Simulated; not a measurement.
**BaF2 (Fm-3m): least direct gap against volume**

The cell of BaF2 (Fm-3m) is scaled evenly and the response computed anew at each volume, on one mesh. The atoms keep their fractional positions.

Cell: a, b, c = 4.384, 4.384, 4.384 Å (primitive vectors), 3 atoms.

Method: PBE, independent particles, k-mesh 6×6×6 with interpolation inside its cells, Gaussian parameter 0.1 eV.

Launch of the response step: `dft run input.yaml --threads 4 --pin off --max-ram 8192MiB --backend cpu --events-out ev --progress --plain --runs-dir out`. The series took 27 s in all, on 4 threads of Intel(R) Xeon(R) 6975P-C (Granite Rapids), with other jobs on the host.

| V/V₀ | V (Å³, primitive cell) | least direct gap (eV) |
| --- | --- | --- |
| 0.94 | 56.01 | ? |
| 0.96 | 57.20 | 7.135 |
| 0.98 | 58.39 | 7.029 |
| 1.00 | 59.58 | 6.926 |
| 1.02 | 60.78 | 6.827 |
| 1.04 | 61.97 | 6.730 |
| 1.06 | 63.16 | 6.636 |

For small changes the quantity should be close to linear in ln V.

Working, on the rows shown:

| x = ln(V/V₀) | y = least direct gap |
| --- | --- |
| -0.040822 | 7.135 |
| -0.0202027 | 7.029 |
| 0 | 6.926 |
| 0.0198026 | 6.827 |
| 0.0392207 | 6.73 |
| 0.0582689 | 6.636 |

Means: x̄ = 0.0093779, ȳ = 6.8805. Σ(x − x̄)(y − ȳ) = -0.0346, Σ(x − x̄)² = 0.006873. Slope = -0.0346 / 0.006873 = -5.034; intercept = ȳ − slope · x̄ = 6.9277. The line misses the rows shown by at most 0.0018 eV.

Problem. What does the fit predict for the withheld row, and how well does it do?

Solution. At x = -0.061875 the line gives y = 7.2392 eV. The run gave 7.244 eV, so the extrapolation is off by 0.0048 eV, 0.8 % of the range in the table.

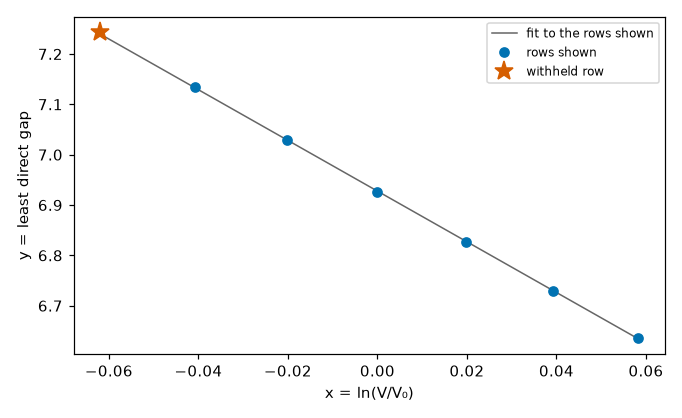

Between the rows on either side of x = 0 the slope is (6.827 − 7.029) / (0.019803 − (-0.020203)) = -5.049. That is a volume deformation potential of -5.0 eV: the least direct gap on this mesh widens by 50 meV for each per cent of compression. PBE gaps are as a rule too small. Spin-orbit coupling is left out.
